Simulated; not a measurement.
# Lu on the Ca site in CaO: how the atoms around it move

Lu on the Ca site in CaO, a crystal with space group Fm3̄m: charge state +1, in a supercell of 54 atoms. The atoms were relaxed with r²SCAN.

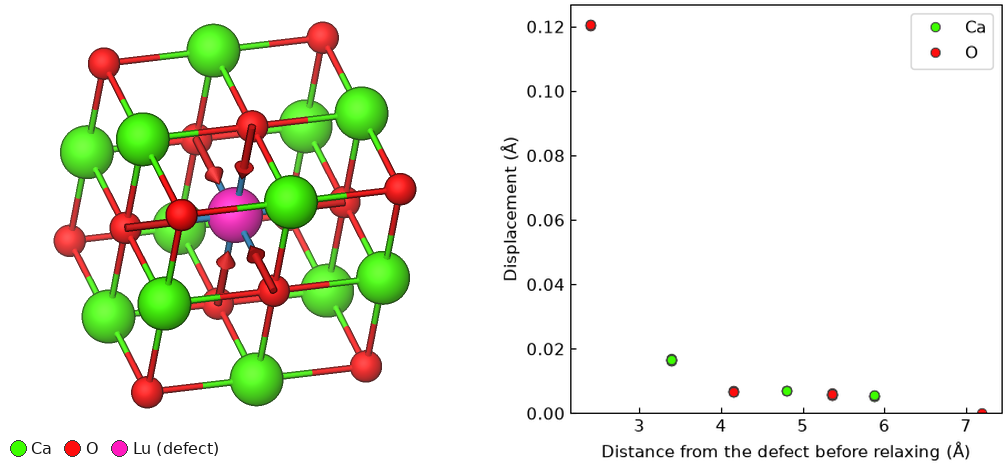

Left: the surroundings of the defect before relaxing, with arrows 12 times as long as the displacements. Right: how far each other atom moves.

The nearest neighbours of the Lu atom are six O. Their distance from it shrinks from 2.40 to 2.28 Å on average. The largest displacement of another atom is 0.12 Å; beyond 5.1 Å, half the shortest distance between a defect and its periodic image, no atom moves by more than 0.01 Å.

The run (relaxation of atoms, r2SCAN, Ca26LuO27, 54 atoms, charge +1, k-mesh 1×1×1, cutoff 500 eV) took 1.9 min on 4 threads of Intel Xeon Platinum 8259CL at 2.50GHz (Skylake/Cascade Lake), shared host.
